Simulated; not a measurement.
**V_O (0) in a 72-atom cell of SiO2 (P3_221)**

Aim: the structure, spin and electronic states of V_O in SiO2 (P3_221) with charge 0. The model is a cell of 72 host atoms with 1 O taken out.

Program: an electronic-structure code. Level of theory: plane-wave PAW DFT, PBEsol; relaxation and single points of a defect supercell. Results are calculated unless marked as measured.

### Step 1. Set-up

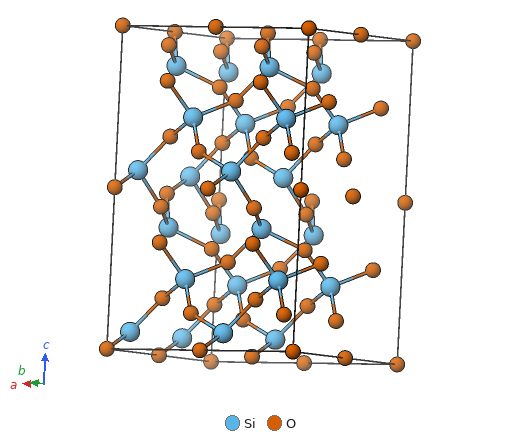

The cell as given, from a free direction (silicon blue, oxygen orange). Bonds to atoms that aren't drawn are left out. Some periodic images of atoms are drawn too.

The cell holds 71 atoms: 24 Si and 47 O. Its edges and angles: a = 9.896 Å, b = 9.896 Å, c = 10.882 Å, α = 90.0°, β = 90.0°, γ = 120.0°. It derives from SiO2 (space group P3_221). Nearest the centre at fractional (0.294, 0.427, 0.441): Si10 at 1.62 Å, Si20 at 1.62 Å, O16 at 2.63 Å, O24 at 2.64 Å, O6 at 2.64 Å, O26 at 2.65 Å, O4 at 2.67 Å, O14 at 2.67 Å.

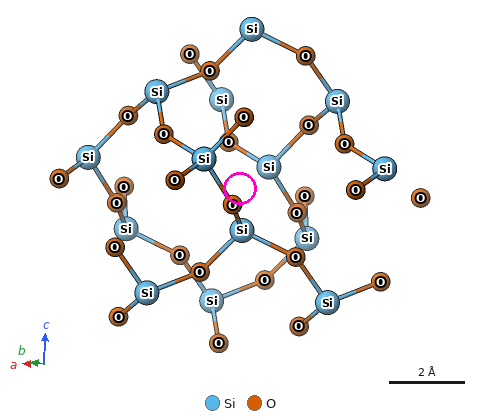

The atoms within 5 Å of the centre. A ring marks the centre wherever it is empty. Bonds to atoms that aren't drawn are left out.

Coordinates:

```xyz
71
Lattice="9.8965 0.0000 0.0000 -4.9482 8.5706 0.0000 0.0000 0.0000 10.8825" Properties=species:S:1:pos:R:3 pbc="T T T"
Si   -1.1635    2.0152    1.8137
Si    1.3106    2.2701    0.0000
Si    2.3270    0.0000    3.6275
O    -1.0939    3.1405    2.9817
O     0.3013    1.7677    1.1679
O     1.3802    1.1448    4.2733
O     2.7754    2.5176    0.6458
O     3.2668    0.6229    2.4595
Si   -1.1635    2.0152    7.2550
Si    1.3106    2.2701    5.4412
Si    2.3270    0.0000    9.0687
O    -1.0939    3.1405    8.4229
O     0.7926    3.6624   10.2367
O     0.3013    1.7677    6.6092
O     1.3802    1.1448    9.7145
O     2.7754    2.5176    6.0870
O     3.2668    0.6229    7.9008
Si   -3.6376    6.3005    1.8137
Si   -1.1635    6.5554    0.0000
Si   -0.1471    4.2853    3.6275
O    -3.5680    7.4258    2.9817
O    -1.6815    7.9477    4.7954
O    -2.1728    6.0530    1.1679
O    -1.0939    5.4301    4.2733
O     0.3013    6.8029    0.6458
O     0.7926    4.9082    2.4595
Si   -3.6376    6.3005    7.2550
Si   -1.1635    6.5554    5.4412
Si   -0.1471    4.2853    9.0687
O    -3.5680    7.4258    8.4229
O    -1.6815    7.9477   10.2367
O    -2.1728    6.0530    6.6092
O    -1.0939    5.4301    9.7145
O     0.3013    6.8029    6.0870
O     0.7926    4.9082    7.9008
Si    3.7848    2.0152    1.8137
Si    6.2589    2.2701    0.0000
Si    7.2752    0.0000    3.6275
O     3.8543    3.1405    2.9817
O     5.7409    3.6624    4.7954
O     5.2495    1.7677    1.1679
O     6.3284    1.1448    4.2733
O     7.7236    2.5176    0.6458
O     8.2150    0.6229    2.4595
Si    3.7848    2.0152    7.2550
Si    6.2589    2.2701    5.4412
Si    7.2752    0.0000    9.0687
O     3.8543    3.1405    8.4229
O     5.7409    3.6624   10.2367
O     5.2495    1.7677    6.6092
O     6.3284    1.1448    9.7145
O     7.7236    2.5176    6.0870
O     8.2150    0.6229    7.9008
Si    1.3106    6.3005    1.8137
Si    3.7848    6.5554    0.0000
Si    4.8011    4.2853    3.6275
O     1.3802    7.4258    2.9817
O     3.2668    7.9477    4.7954
O     2.7754    6.0530    1.1679
O     3.8543    5.4301    4.2733
O     5.2495    6.8029    0.6458
O     5.7409    4.9082    2.4595
Si    1.3106    6.3005    7.2550
Si    3.7848    6.5554    5.4412
Si    4.8011    4.2853    9.0687
O     1.3802    7.4258    8.4229
O     3.2668    7.9477   10.2367
O     2.7754    6.0530    6.6092
O     3.8543    5.4301    9.7145
O     5.2495    6.8029    6.0870
O     5.7409    4.9082    7.9008
```

Known beforehand: the electronic dielectric constant, (2.49, 2.49, 2.52), and the static one, (4.63, 4.63, 4.85), computed on the host (DFPT, PBEsol).

The cell's shortest repeat is 9.9 Å.

### Step 2. Geometry, PBEsol

Each atom starts 0.05 Å or so off its site in a random direction. Forces are taken at one point at (¼, ¼, ¼).

File q0.relax/input.yaml:

```yaml
crystal:
  lattice:
    - [4.94823701, 0.0, 0.0]
    - [-2.4741185, 4.28529895, 0.0]
    - [0.0, 0.0, 5.44124108]
  atoms:
    - { symbol: Si, position: [0.0, 0.47026278, 0.33333333] }
    - { symbol: Si, position: [0.52973722, 0.52973722, 0.0] }
    - { symbol: Si, position: [0.47026278, 0.0, 0.66666667] }
    - { symbol: O, position: [0.14535761, 0.73286517, 0.54798097] }
    - { symbol: O, position: [0.58750755, 0.85464239, 0.8813143] }
    - { symbol: O, position: [0.26713483, 0.41249245, 0.21464764] }
    - { symbol: O, position: [0.41249245, 0.26713483, 0.78535236] }
    - { symbol: O, position: [0.85464239, 0.58750755, 0.1186857] }
    - { symbol: O, position: [0.73286517, 0.14535761, 0.45201903] }
  supercell: [2, 2, 2]
  defects: [{ vacancy: 4 }]
basis:
  ecutwfc: 420
  xc_grid: 2
hamiltonian:
  xc: pbesol
  pseudopotentials: { kind: paw, paw: { folder: soft_1 }, xc_functional: pbe }
kpoints:
  mp_grid: { grid: [1, 1, 1], shift: [0.25, 0.25, 0.25] }
scf:
  occupations: { method: fixed }
  max_iter: 100
output:
  forces: true
  charged_corrections: { epsilon: [2.49, 2.49, 2.52], static_epsilon: [4.63, 4.63, 4.85] }
relax:
  f_tol: 0.02
  max_steps: 80
  random_displacement: { amplitude: 0.05, seed: 6569 }
checkpoint:
  write: "../q0.relax.run"
  compress: false
  write_wavefunctions: true
  write_every: 100000
```

The run is started by

```bash
dft run input.yaml --threads 4 --pin off --max-ram 7536MiB --backend cpu --events-out ev --progress --plain --runs-dir out
```

Numbers of over 12 decimals in the logs are rounded to 6 here.

Log:

```text
[... repeated set-up lines and file paths are left out, and long positions are rounded to six places ...]
Engine: dft, aarch64-unknown-linux-gnu
Pseudopotentials: kind: paw
Pseudopotential: Si, paw, valence charge 4, recommended cutoff 420 eV (normal), soft_1/Si.paw
Pseudopotential: O, paw, valence charge 6, recommended cutoff 420 eV (normal), soft_1/O.paw
Functional definition: PBEsol
  exchange = pbesol_x
  correlation = pbesol_c
Crystal: 71 atoms, lattice volume = 923.038 Å³
Basis set: ecut = 420 eV, 18049 PW (Γ), exchange–correlation on 144×144×150 points (8 copies of the dense FFT grid, shifted against one another)
Bands: 260, of which v1, the nominal top of the filled ones, is band 189 counted from 1 (188 counted from 0)
Symmetry: 1 space group operations
k-points: 1
Non-local potential: Si, projectors of the file, l = 0: 2, l = 1: 2, l = 2: 1
Non-local potential: O, projectors of the file, l = 0: 2, l = 1: 2, l = 2: 1
PAW form: soft (Blöchl's): semilocal exchange-correlation on the pseudo side does not see the compensation charge
PAW frozen core: Si, regenerated for the run's functional, and the local potential with it (the file was generated under x = pbe(κ = 0.804, μ = 0.219515), c = pbe(β = 0.066725))
PAW frozen core: O, regenerated for the run's functional, and the local potential with it (the file was generated under x = pbe(κ = 0.804, μ = 0.219515), c = pbe(β = 0.066725))
PAW one-centre angular grid: Si, 110 points (default); XC on 64 Gauss nodes
PAW one-centre angular grid: O, 110 points (default); XC on 64 Gauss nodes
Initial density: superposition of atomic densities (chi_scale 0.1, normalization cell, long waves kept (reshape's long-wave potential 0.19 eV rms))
Initial wavefunctions: pseudopotential atomic-orbital guess
Functional: x = pbesol(κ = 0.804, μ = 0.123457), c = pbesol(β = 0.046)
SCF iter   1: F=—  HF=-41385.471021 eV  |F-HF|=—  |Δ(HF+E_count)|=         —  Δρ=1.20e-1  dr2=1.21e2  ethr=3.10e-3  ⟨swp⟩=5.0  Hψ=857  notcnv=0  defer=69
preconditioner: auto → Resta (q_TF=auto, 2.351 Å⁻¹)  ε∞=2.8  [insulator: Δε(μ)=3.855 eV  Ē_g=17.666 eV  n_scr=212 (ndim 8)  ℏωp=23.8 eV  f_vac=0.005  ε∞_Penn≈2.8]
SCF iter   2: F=—  HF=-41352.837478 eV  |F-HF|=—  |Δ(HF+E_count)|=    3.26e1  Δρ=4.25e-2  dr2=7.07e0  ethr=3.10e-3  ⟨swp⟩=4.0  Hψ=612  notcnv=0  defer=68
SCF iter   3: F=—  HF=-41351.932438 eV  |F-HF|=—  |Δ(HF+E_count)|=   9.05e-1  Δρ=2.07e-2  dr2=2.20e0  ethr=1.87e-3  ⟨swp⟩=2.0  Hψ=270  notcnv=0  defer=69
SCF iter   4: F=—  HF=-41351.891430 eV  |F-HF|=—  |Δ(HF+E_count)|=   4.10e-2  Δρ=2.89e-3  dr2=5.87e-2  ethr=5.81e-4  ⟨swp⟩=3.0  Hψ=389  notcnv=0  defer=69
SCF iter   5: F=—  HF=-41351.907846 eV  |F-HF|=—  |Δ(HF+E_count)|=   1.64e-2  Δρ=1.37e-3  dr2=1.31e-2  ethr=1.55e-5  ⟨swp⟩=3.0  Hψ=444  notcnv=0  defer=69
SCF iter   6: F=—  HF=-41351.917199 eV  |F-HF|=—  |Δ(HF+E_count)|=   9.35e-3  Δρ=3.57e-4  dr2=1.20e-3  ethr=3.47e-6  ⟨swp⟩=3.0  Hψ=366  notcnv=0  defer=69
SCF iter   7: F=—  HF=-41351.917887 eV  |F-HF|=—  |Δ(HF+E_count)|=   6.88e-4  Δρ=1.45e-4  dr2=1.82e-4  ethr=3.18e-7  ⟨swp⟩=2.0  Hψ=389  notcnv=0  defer=69
SCF iter   8: F=—  HF=-41351.917998 eV  |F-HF|=—  |Δ(HF+E_count)|=   1.11e-4  Δρ=5.70e-5  dr2=2.61e-5  ethr=4.82e-8  ⟨swp⟩=2.0  Hψ=384  notcnv=0  defer=69
SCF iter   9: F=-41351.918020 eV  HF=-41351.918019 eV  |F-HF|=8.50e-7  |Δ(HF+E_count)|=   2.06e-5  Δρ=1.11e-5  dr2=9.62e-7  ethr=2.65e-9  ⟨swp⟩=5.0  Hψ=832  notcnv=0
SCF 1 converged in 9 iterations: F = -41351.918020 eV  dr2 = 9.62e-7
  greatest PAW one-centre occupation: 0.864 electrons in one spin orbital (limit 2), on the O atom at site 23 (counted from 0), in its partial waves of l = 0
relax step   1: F+E_penalty+E_count = -41351.91801975 eV  Δ(F+E_penalty+E_count) = +0.000e0 eV  max|allowed force component| = 3.787e0 eV/Å  Δτ_max = 0.0000 Å  (9 SCF iters, dr2 threshold 1.00e-5 eV, accepted)
[... the SCF cycles and remarks between the steps are left out from here to the last step ...]
relax step   2: F+E_penalty+E_count = -41353.90610688 eV  Δ(F+E_penalty+E_count) = -1.988e0 eV  max|allowed force component| = 2.234e0 eV/Å  Δτ_max = 0.1948 Å  (6 SCF iters, dr2 threshold 1.00e-4 eV, accepted)
relax step   3: F+E_penalty+E_count = -41355.20594712 eV  Δ(F+E_penalty+E_count) = -1.300e0 eV  max|allowed force component| = 1.250e0 eV/Å  Δτ_max = 0.2000 Å  (6 SCF iters, dr2 threshold 1.00e-4 eV, accepted)
relax step   4: F+E_penalty+E_count = -41355.37203038 eV  Δ(F+E_penalty+E_count) = -1.661e-1 eV  max|allowed force component| = 5.214e-1 eV/Å  Δτ_max = 0.1390 Å  (6 SCF iters, dr2 threshold 1.00e-4 eV, accepted)
relax step   5: F+E_penalty+E_count = -41355.39270501 eV  Δ(F+E_penalty+E_count) = -2.067e-2 eV  max|allowed force component| = 1.067e-1 eV/Å  Δτ_max = 0.0261 Å  (4 SCF iters, dr2 threshold 4.73e-5 eV, accepted)
relax step   6: F+E_penalty+E_count = -41355.40333155 eV  Δ(F+E_penalty+E_count) = -1.063e-2 eV  max|allowed force component| = 9.320e-2 eV/Å  Δτ_max = 0.0740 Å  (7 SCF iters, dr2 threshold 7.11e-7 eV, accepted)
relax step   7: F+E_penalty+E_count = -41355.40590772 eV  Δ(F+E_penalty+E_count) = -2.576e-3 eV  max|allowed force component| = 1.217e-2 eV/Å  Δτ_max = 0.0175 Å  (6 SCF iters, dr2 threshold 5.43e-7 eV, accepted)
iter 1 solved again at ethr=6.67e-11 eV; its pass at ethr=3.10e-3 eV (dr2=2.52e-7 eV) is discarded
SCF iter   1: F=—  HF=-41355.406012 eV  |F-HF|=—  |Δ(HF+E_count)|=         —  Δρ=5.78e-6  dr2=2.52e-7  ethr=6.67e-11  ⟨swp⟩=1.0  Hψ=593  notcnv=0  defer=67
SCF iter   2: F=—  HF=-41355.405908 eV  |F-HF|=—  |Δ(HF+E_count)|=   1.04e-4  Δρ=2.17e-6  dr2=4.81e-8  ethr=2.65e-11  ⟨swp⟩=3.0  Hψ=975  notcnv=0
SCF iter   3: F=-41355.405908 eV  HF=-41355.405908 eV  |F-HF|=2.89e-8  |Δ(HF+E_count)|=   3.79e-8  Δρ=1.20e-6  dr2=1.89e-8  ethr=1.27e-11  ⟨swp⟩=2.0  Hψ=741  notcnv=0
SCF 8 converged in 3 iterations: F = -41355.405908 eV  dr2 = 1.89e-8
relax step   8: F+E_penalty+E_count = -41355.40590783 eV  Δ(F+E_penalty+E_count) = -1.089e-7 eV  max|allowed force component| = 1.223e-2 eV/Å  Δτ_max = 0.0000 Å  (3 SCF iters, accepted)
NSCF: frozen V_eff on 1 k-points
the band table was solved once a step of the walk had ended and its energy, with any forces and stress, was formed, with the checks that follow a solve (1434 applications of the Hamiltonian). They found nothing against the state; [...]
SCF converged after 3 iterations
Free energy (F): -41355.405908 eV
Harris-Foulkes:  -41355.405908 eV  (|F-HF|=2.89e-8)
Internal energy: -41355.405908 eV  (E = F + TS)
E sigma→0 (E₀):  -41355.405908 eV
Fermi energy:    2.636908 eV
--- Per-component energies (eV) ---
  E_band       = -1721.851420
  E_kinetic    = 9115.403965
  E_local      = -23313.135184  (includes V_loc(G=0)·N_el)
  E_nonlocal   = 3006.742376
  E_hartree    = 8524.763019
  E_xc         = -4686.338979
  E_vxc        = -5439.119133  (∫ρ·V_xc dr)
  E_paw        = -19376.875746  (= ΣΔE_a)
  E_vpaw       = -2141.310227  (= ΣTr[D̂ρ^β])
  E_aug_tail   = 0.039241  (compensation charges beyond the density's cutoff)
  E_ewald      = -14628.420588
  E_core_change = 2.415989  (= ΣΔE_core)
  E_smearing   = -0.000000  (= −TS)
  E_closure    = 0.000000  (closes the sum)
  Σ components = -41355.405908   (vs F -41355.405908, Δ=0.00e0)
--- Forces (eV/Å), atoms counted from 1 ---
  atom   1  Si     0.00225195     0.00344340    -0.00190434
  atom   2  Si     0.00114025    -0.00179521    -0.00099667
  [... 1 atom left out ...]
  atom   4  O     -0.00660891    -0.00339899    -0.00665065
  [... 1 atom left out ...]
  atom   6  O     -0.00193489    -0.00181699     0.00041114
  [... 3 atoms left out ...]
  atom  10  Si     0.01222979     0.00858610    -0.00577045
  [... 3 atoms left out ...]
  atom  14  O      0.00050089    -0.00033055    -0.00026646
  [... 1 atom left out ...]
  atom  16  O     -0.00716835     0.00380247    -0.00493712
  [... 3 atoms left out ...]
  atom  20  Si     0.00114923    -0.00251880     0.00587096
  [... 3 atoms left out ...]
  atom  24  O      0.00619923    -0.00646165     0.00462942
  [... 1 atom left out ...]
  atom  26  O     -0.00028578    -0.00720900     0.00393180
  [... 8 atoms left out ...]
  atom  35  O      0.00082830    -0.00048357    -0.00037324
  [... 16 atoms left out ...]
  atom  52  O     -0.00188257    -0.00066200     0.00127974
  [... 19 atoms left out ...]
  max |Σ_I F_I| component: 3.48e-5 eV/Å
--- Band table (eV) ---
  k-point 0: bands = ["-16.8920", "-16.7449", "-16.7280", "-16.6819", [... 252 left out ...] "13.8326", "13.8447", "13.8732", "13.9031"]
--- Relaxed structure (8 steps of the walk, 8 accepted, 0 SCFs on fresh bases) ---
  F+E_penalty+E_count = -41355.40590783 eV   max|allowed force component| = 1.223e-2 eV/Å
  atoms:
    - { symbol: Si, position: [-0.000932, 0.235040, 0.168362] }
    - { symbol: Si, position: [0.261381, 0.259516, -0.000429] }
    [... 1 atom left out ...]
    - { symbol: O, position: [0.078659, 0.356970, 0.281346] }
    [... 1 atom left out ...]
    - { symbol: O, position: [0.218056, 0.128292, 0.394728] }
    [... 3 atoms left out ...]
    - { symbol: Si, position: [0.263804, 0.279017, 0.482388] }
    [... 3 atoms left out ...]
    - { symbol: O, position: [0.126905, 0.220458, 0.586724] }
    [... 1 atom left out ...]
    - { symbol: O, position: [0.422324, 0.318506, 0.558934] }
    [... 3 atoms left out ...]
    - { symbol: Si, position: [0.246228, 0.468421, 0.349392] }
    [... 3 atoms left out ...]
    - { symbol: O, position: [0.223019, 0.598950, 0.422421] }
    [... 1 atom left out ...]
    - { symbol: O, position: [0.377212, 0.558428, 0.241315] }
    [... 8 atoms left out ...]
    - { symbol: O, position: [0.371707, 0.577230, 0.726620] }
    [... 16 atoms left out ...]
    - { symbol: O, position: [0.909535, 0.294404, 0.567529] }
    [... 19 atoms left out ...]
```

The job ended after 87 s (4 threads of Arm Neoverse V1, shared host; peak memory 1.6 GiB; 5.4 min of CPU time).

Relaxation path:

| step | energy less that of the first step (eV) | largest force component (eV/Å) |
| --- | --- | --- |
| 1 | 0.0000 | 3.7871 |
| 2 | -1.9881 | 2.2338 |
| 3 | -3.2879 | 1.2499 |
| 4 | -3.4540 | 0.5214 |
| 5 | -3.4747 | 0.1067 |
| 6 | -3.4853 | 0.0932 |
| 7 | -3.4879 | 0.0122 |
| 8 | -3.4879 | 0.0122 |

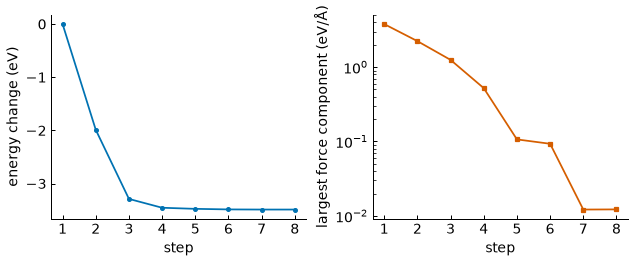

Energy and largest force along the relaxation.

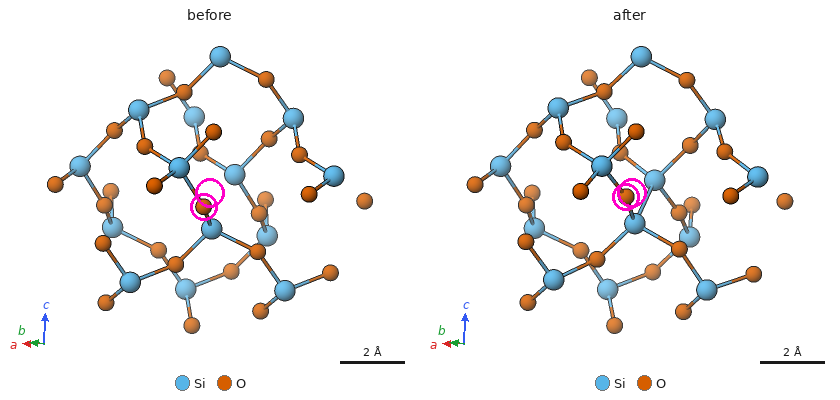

Before and after: the atoms that start within 5 Å of the centre. O24, which moves most, is ringed if it is among them. A ring with no atom in it marks the empty centre. Bonds to atoms that aren't drawn are left out.

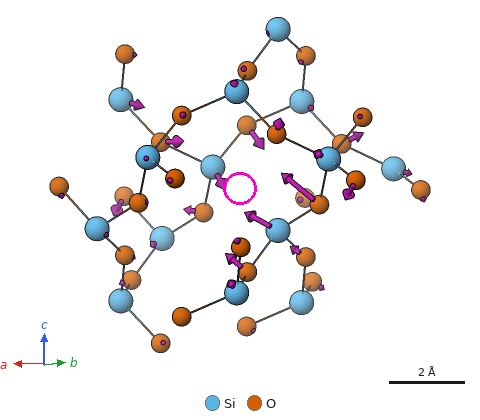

Displacements in the relaxation from the typed sites near the centre, exaggerated, the mean shift taken out; the longest in the cell stands for 0.55 Å. A ring marks the centre wherever it is empty. Bonds to atoms that aren't drawn are left out.

The atoms that moved most (Å, from the sites as typed, ahead of the random displacement, the mean shift of all atoms taken out):

| atom | dx | dy | dz | length |
| --- | --- | --- | --- | --- |
| O24 | 0.337 | -0.288 | 0.326 | 0.550 |
| Si20 | 0.265 | -0.262 | 0.177 | 0.413 |
| O22 | 0.056 | -0.242 | -0.164 | 0.298 |
| O14 | -0.137 | 0.130 | -0.222 | 0.291 |
| O16 | -0.173 | 0.221 | -0.002 | 0.280 |
| O26 | 0.177 | -0.114 | 0.169 | 0.269 |
| O50 | -0.212 | 0.022 | -0.132 | 0.251 |
| Si10 | -0.081 | 0.130 | -0.189 | 0.243 |

The largest force component ends at 0.0122 eV/Å, within the tolerance of 0.02 eV/Å. The energy fell by 3.49 eV, counted from the randomly displaced start.

The atoms nearest to the centre after the run:

| atom | distance (Å) |
| --- | --- |
| Si20 | 1.251 |
| Si10 | 1.419 |
| O24 | 2.146 |
| O16 | 2.409 |
| O26 | 2.450 |
| O14 | 2.463 |
| O4 | 2.557 |
| O6 | 2.711 |

Among the atoms that came to bonding distance: Si10–Si20 2.44 Å (from 3.08).

[end of part 1 of 2]

[Logs are printed without paths, hosts, clocks, repeated set-up lines and the standing remarks that a program may print on its own settings, such as how far it seeks lower states.]

[Hosts, paths, dates, database ids (printed as entryN), source tags and the programs' standing remarks are cut or masked in the printed files.]

[A defect's name tells the site on which it was built; relaxed atoms can leave that site.]

[For some hosts the program warned that the k-mesh of the response run may be too coarse for force constants and the static dielectric constant; such warnings are not shown here.]
